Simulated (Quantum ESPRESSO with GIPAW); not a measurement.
# ¹H MAS NMR of CH₂NO from first principles

CH₂NO (space group P2₁/c, No. 14). The magnetic shielding tensors come from a GIPAW calculation (PBEsol, Quantum ESPRESSO), after the atoms had been relaxed in the given cell. Shifts (zero: tetramethylsilane) follow from the shieldings by a line fitted to 11 measured values of other solids, which scatter about it by 0.6 ppm. The spectrum is drawn from the tensors for spinning at 60 kHz in 18.8 T, with lines 0.50 ppm wide; couplings between nuclei are left out.

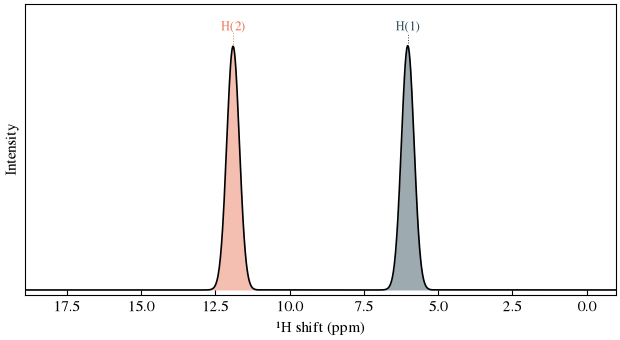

| site | neighbours | atoms in the computed cell | shift (ppm) |
| --- | --- | --- | --- |
| H(2) | one N at 1.06 Å, with a hydrogen bond to O at 1.68 Å | 4 | 11.90 |
| H(1) | one C at 1.11 Å | 4 | 6.02 |

Each line's area counts the atoms of its site, here 1 : 1 from left to right. The scale runs to the left, so the line farthest to the right belongs to the most shielded site, H(1).

Wall times in the study that this comes from, which may hold more runs than are used here (PBEsol, H2CNO, 20 atoms, k-mesh 6×3×2, cutoff 55 Ry), all on 4 MPI ranks of Arm Neoverse V2, shared host:

| program | run | wall time |
| --- | --- | --- |
| Quantum ESPRESSO's pw.x | SCF | 89 s |
| Quantum ESPRESSO's gipaw.x | NMR shieldings | 10 min |

Each time is that of one step. Some steps read the files of earlier runs, which need not all be listed here.

[This study's Quantum ESPRESSO runs used a patched development version (8.0dev).]
